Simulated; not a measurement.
# Angle-resolved view of monolayer H-MoSe2, part 4 of 4

Wanted: the bands by layer, the work function or ionisation potential, and valence spectra of monolayer H-MoSe2.

What experiments report for this system:
- Band energy, valence band apex at K against Fermi level: -2.09 eV (ARPES, He I; about one layer on sapphire(001), Se cap removed; 300 K; relative to the Fermi level, so depends on doping, substrate and possible charging). “Large-area epitaxial growth of MoSe2 via an incandescent molybdenum source”, 2015, arxiv:1509.02694.
- Band energy, valence band maximum at K above valence band top at Gamma: 0.39 eV (scanning tunneling spectroscopy; MBE-grown single layer on graphite; 77 K; critical points located with help of numerical tunneling simulations; monolayer on graphite). “Probing critical point energies of transition metal dichalcogenides: surprising indirect gap of single layer SL-WSe2”, 2014, arxiv:1412.8487.
- Band energy, valence band 2 along Gamma-K, upper flat region, depth below VBM: 1.08 eV (ARPES, 70 eV photons; ~0.8 ML film on bilayer graphene/SiC; ARPES from earlier work by some of the same group; 40 K; Flat region of a slightly dispersive band, not a stated high-symmetry point; ARPES from a different measurement than the STS). Quoted in “Observation of giant bandgap renormalization and excitonic effects in a monolayer transition metal dichalcogenide semiconductor”, 2014, arxiv:1404.2331.

DFT, PBEsol, plane-wave PAW, default files, scalar-relativistic.

So far, gap on the k-mesh (eV): 1.50 in steps 2, 4, 5, 6 and 7.

## (8) Field of 0.4 V/Å

A field of 0.4 V/Å is put across the sheet, as a gate would, with the atoms held; the dipole correction keeps the images out.

Input file input.yaml:

```yaml
crystal:
  lattice:
    - [3.2920018926, -3.0e-10, 0.0]
    - [-1.6460009461, 2.8509572685, 0.0]
    - [0.0, 0.0, 18.2255359994]
  atoms:
    - { symbol: Se, position: [0.0, 0.0, 0.5905236135] }
    - { symbol: Mo, position: [0.3333333333, 0.6666666667, 0.4999386044] }
    - { symbol: Se, position: [0.0, 0.0, 0.4093604481] }
kpoints:
  mp_grid: { grid: [12, 12, 1] }
  band_path:
    path:
      - [0.3333333333333, 0.3333333333333, 0.0]
      - [0.0, 0.0, 0.0]
      - [0.5, 0.0, 0.0]
      - [0.3333333333333, 0.3333333333333, 0.0]
    npoints: 16
scf:
  occupations: { method: fermi_dirac, width: 0.02 }
  n_extra_bands: 8
hamiltonian:
  xc: pbesol
  pseudopotentials: { kind: paw }
output:
  forces: true
  write_potential: true
  volumetric_format: []
  fatbands: true
efield:
  axis: 3
  dipole_correction: true
  amplitude: 0.4
```

On the command line:

```console
$ dft run input.yaml --threads 4 --pin off --max-ram 11264MiB --backend cpu --events-out ev --progress --plain --runs-dir out
```

Numbers of over 12 decimals in the logs are rounded to 6 here.

Log:

```text
[...]
Crystal: 3 atoms, lattice volume = 171.053 Å³
Basis set: ecut = 420 eV, 3397 PW (Γ), exchange–correlation on 48×48×250 points (8 copies of the dense FFT grid, shifted against one another)
Bands: 31, of which v1, the nominal top of the filled ones, is band 23 counted from 1 (22 counted from 0)
Symmetry: 6 space group operations
[...]
k-points: 19 of 144 (time reversal used)
[...]
SCF iter   1: F=—  HF=-15749.085340 eV  |F-HF|=—  |Δ(HF+E_count)|=         —  Δρ=4.23e-2  dr2=4.37e0  ethr=3.10e-3  p=0.122 e·Å  D=1.29e-1 V/Å  ΔV_dip=-2.35 eV  dr2_dipole=7.85e-4  V_vac-E_F(+/−)=6.99/3.06 eV  ⟨swp⟩=9.4  Hψ=3048  notcnv=0
[...]
SCF iter  10: F=-15748.012926 eV  HF=-15748.012926 eV  |F-HF|=4.55e-8  |Δ(HF+E_count)|=   1.82e-7  Δρ=4.63e-6  dr2=5.68e-8  ethr=2.17e-10  p=0.115 e·Å  D=1.22e-1 V/Å  ΔV_dip=-2.22 eV  dr2_dipole=2.26e-9  V_vac-E_F(+/−)=6.55/2.49 eV  ⟨swp⟩=19.8  Hψ=5113  notcnv=0
SCF 1 converged in 10 iterations: F = -15748.012926 eV  dr2 = 5.68e-8
[...]
SCF converged after 10 iterations
Free energy (F): -15748.012926 eV
[...]
Internal energy: -15748.012926 eV  (E = F + TS)
E sigma→0 (E₀):  -15748.012926 eV
Fermi energy:    1.473029 eV
Dipole field:    D = 0.121614 V/Å  (p = 0.114961 e·Å, saw-weighted, corrected)
Work function:   not extracted (applied field tilts the vacuum); planar V_es + V_field profile in the machine report
[...]
--- Forces (eV/Å), atoms counted from 1 ---
  atom   1  Se     0.00000000    -0.00000000     0.08340096
  atom   2  Mo    -0.00000000     0.00000000    -0.04387988
  atom   3  Se    -0.00000000     0.00000000    -0.03951220
  max |Σ_I F_I| component: 8.89e-6 eV/Å
--- Band table (eV; the first three rows and the last of 19) ---
  k-point 0: bands = [... 19 lower, -1.1039, -0.4503, -0.4503, 0.4811, 3.6625, 3.6625, 3.9462, 3.9462, ... 4 higher]
  k-point 1: bands = [... 19 lower, -1.3766, -0.6093, -0.2724, 0.4510, 3.3741, 3.5116, 3.7784, 3.8304, ... 4 higher]
  k-point 2: bands = [... 19 lower, -1.1027, -0.9858, -0.2676, 0.2838, 2.8635, 3.1151, 3.4364, 4.1566, ... 4 higher]
  k-point 18: bands = [... 19 lower, -2.7025, -2.2388, -1.3709, 0.7228, 2.2232, 3.3694, 3.9148, 5.2498, ... 4 higher]
```

The job ended after 10 s (4 threads of Arm Neoverse V1, shared host; peak memory 0.48 GiB; 40 s of CPU time).

Numbers from this step:

| Quantity | Value |
| --- | --- |
| free energy | -15748.0129 eV |
| Fermi energy | 1.473 eV |
| dipole of the cell along the normal | 0.115 e*A |

Electronic bands along the path, in eV, zero at the valence-band maximum; v1 is the highest filled band, c1 the lowest empty one:

```csv
point,v4,v3,v2,v1,c1,c2,c3,c4
K,-3.42,-2.96,-2.09,0.00,1.50,2.65,3.19,4.53
Γ,-1.83,-1.17,-1.17,-0.24,2.94,2.94,3.22,3.22
M,-2.82,-1.86,-0.71,-0.65,1.95,2.38,3.62,4.17
K,-3.42,-2.96,-2.09,0.00,1.50,2.65,3.19,4.53
```

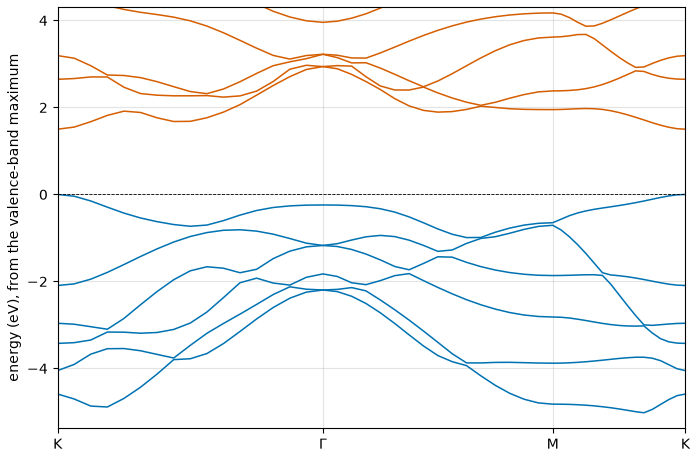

Electronic bands along the path; lines of filled and empty bands in two colours.

The two runs compared:

```csv
quantity,this run,base run,difference
gap on the k-mesh (eV),1.5005,1.5004,5.3e-5
```

On this path the gap is direct, 1.50 eV, with the valence top at K and the conduction bottom at K.

## (9) Results

| Item | Value |
| --- | --- |
| ionisation potential | 5.40 eV |
| electron affinity (Kohn–Sham) | 3.90 eV |

What this shows: The valence top of monolayer H-MoSe2 lies 5.40 eV below the vacuum and the lowest empty level 3.90 eV. The gap on the path is direct at K. At 21.2 eV the valence spectrum has its highest listed peaks within 10.8 eV at 0.8 eV (Mo 4d), 1.6 eV (Se 4p), 3.0 eV (Se 4p) and 4.8 eV (Se 4p). At 1486.7 eV the valence spectrum has its highest listed peaks within 13 eV at 0.8 eV (Se 4p), 1.6 eV (Se 4p), 3.0 eV (Se 4p), 4.8 eV (Se 4p) and 12.5 eV (Se 4s). The shell named is the one with most of the intensity, cross sections included, not always the one with most states there. In the main run, from 1486.7 eV towards hard X-rays the Se 4s share grows by 30 points, as its cross section falls more slowly with photon energy than those of the shells it gains on. With a field of 0.4 V/Å along the normal, the gap stays within 0.02 eV. No difference from the measured values is worked out, since they weren't matched one to one with these outputs. The in-plane lattice is the parent's, not this functional's own, and band edges are sensitive to such strain. The affinity uses the Kohn–Sham gap, which is too small, so the true affinity is lower and the true ionisation potential usually higher.

[Logs are printed without paths, hosts, clocks, repeated set-up lines and the standing remarks that a program may print on its own settings, such as how far it seeks lower states.]

[Hosts, paths, dates, database ids (printed as entryN), source tags and the programs' standing remarks are cut or masked in the printed files.]

[Maps of the electrostatic potential energy from the program leave out the sawtooth potential of an applied field or a dipole correction, so their vacuum need not be flat; work functions include it.]
